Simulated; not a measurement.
# A sum rule for PbI₂

PbI₂ (space group P3̄m1, No. 164), a = 4.546 Å and c = 7.058 Å. The program computed the response with PBEsol, for independent particles, on a mesh of 9 × 9 × 5 k-points with the bands interpolated in between, with Gaussian lines of 0.17 eV full width. The field points across the optic axis.

By the Kramers–Kronig relation, ε₂ at all energies fixes ε₁ at zero, which with the ions held still is ε∞.

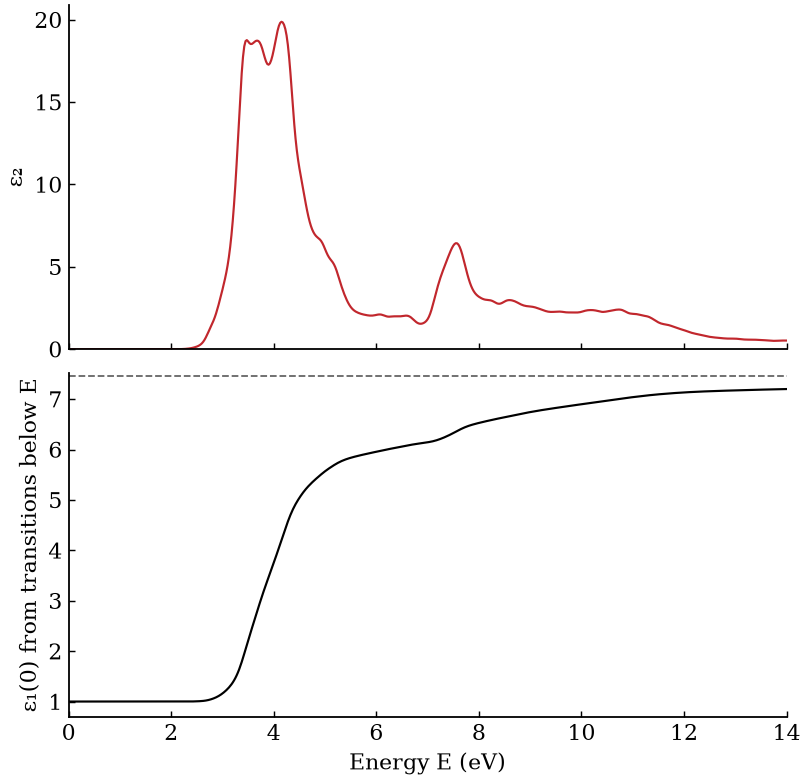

The lower curve adds up the transitions by ε₁(0) = 1 + (2/π) ∫ ε₂(E)/E dE, from zero to the energy on the axis. The dashed line marks where the run's own curve of ε₁ starts, 7.47. Half of what exceeds 1 is reached at 4.2 eV; transitions above 8 eV add 0.94. The integral ends at 7.20, so a small part comes from transitions beyond the plot. Weighted with E instead of 1/E, the same integral counts electrons: up to 14 eV it comes to 16.3 electrons for each PbI₂.

Without local fields ε∞ as a rule comes out larger than with them. The attraction between electron and hole is left out; it would move strength to lower energies. PBEsol as a rule gives too small a gap, while the missing spin–orbit coupling, sizeable for Pb and I, as a rule widens it.

The run (SCF, optical response and bands, PBEsol, PbI2, 3 atoms, k-mesh 6×6×3, cutoff 420 eV, dense mesh 9×9×5) took 34 s on 4 threads of Intel Xeon Platinum 8375C at 2.90GHz (Ice Lake), shared host.
